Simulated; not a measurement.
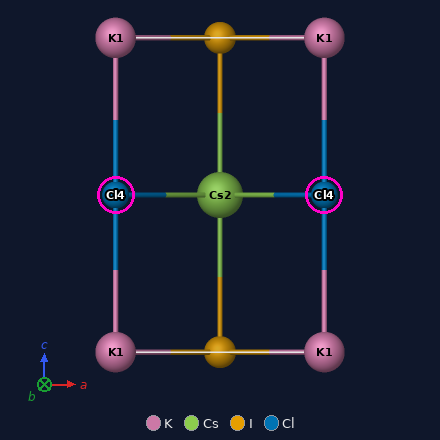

The system is CsKICl (P4/mmm, No. 123; 4 atoms in the cell); the picture shows the reference structure. 
- Atom Cl4 is moved over a plane while all other atoms and the cell stay fixed (its periodic images move with it) (x along [1 0 0], y along [0 1 0], z along [0 0 1] of the conventional cell).
- First axis: shift of Cl4 along x. Second axis: shift of Cl4 along z.
- The scan uses a 5 × 5 grid; 8 points were computed and 13 follow by symmetry. At 4 points there is no value.
- Energies are in meV per cell, from the undisplaced cell.
- The reference cell is the one listed in the database, not relaxed at this level.
- Computed with DFT LDA, scalar-relativistic, plane waves, PAW. Settings: cutoff 420 eV, k-mesh 6×6×4 in the order of the run's cell vectors, gaussian smearing 0.05 eV, no spin polarisation.

Its coordinates:

```yaml
crystal:
  lattice:
    - [4.99111, 0.00000, 0.00000]
    - [0.00000, 4.99111, 0.00000]
    - [0.00000, 0.00000, 7.50942]
  atoms:
    - { symbol: K, position: [0.00000, 0.00000, 0.00000] }
    - { symbol: Cs, position: [0.50000, 0.50000, 0.50000] }
    - { symbol: I, position: [0.50000, 0.50000, 0.00000] }
    - { symbol: Cl, position: [0.00000, 0.00000, 0.50000] }
```

Range: shift of Cl4 along x from −0.2 to 0.2 Å; shift of Cl4 along z from −0.2 to 0.2 Å.

What will the energy surface look like?

The lowest grid point is at shift of Cl4 along x = 0.0 Å, shift of Cl4 along z = −0.2 Å, −1.9 meV from the undisplaced cell. It lies at the edge of the scanned range, so the true minimum may lie outside. The highest grid point, shift of Cl4 along x = −0.2 Å, shift of Cl4 along z = 0.0 Å, lies 15.0 meV above the lowest.

```csv
"shift of Cl4 along z ↓, shift of Cl4 along x →",−0.2,−0.1,0.0,0.1,0.2
0.2,10.7,1.2,−1.9,1.2,10.7
0.1,12.4,–,−0.5,–,12.4
0.0,13.0,3.2,0.0,3.2,13.0
−0.1,12.4,–,−0.5,–,12.4
−0.2,10.7,1.2,−1.9,1.2,10.7
```

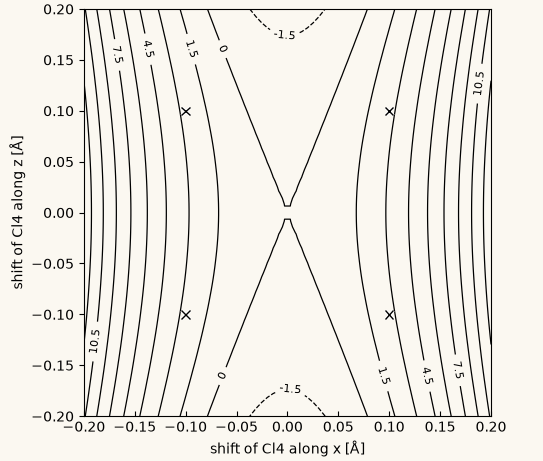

Drawn: contour lines labelled in meV, crosses at grid points without a value. Between grid points the surface is interpolated.
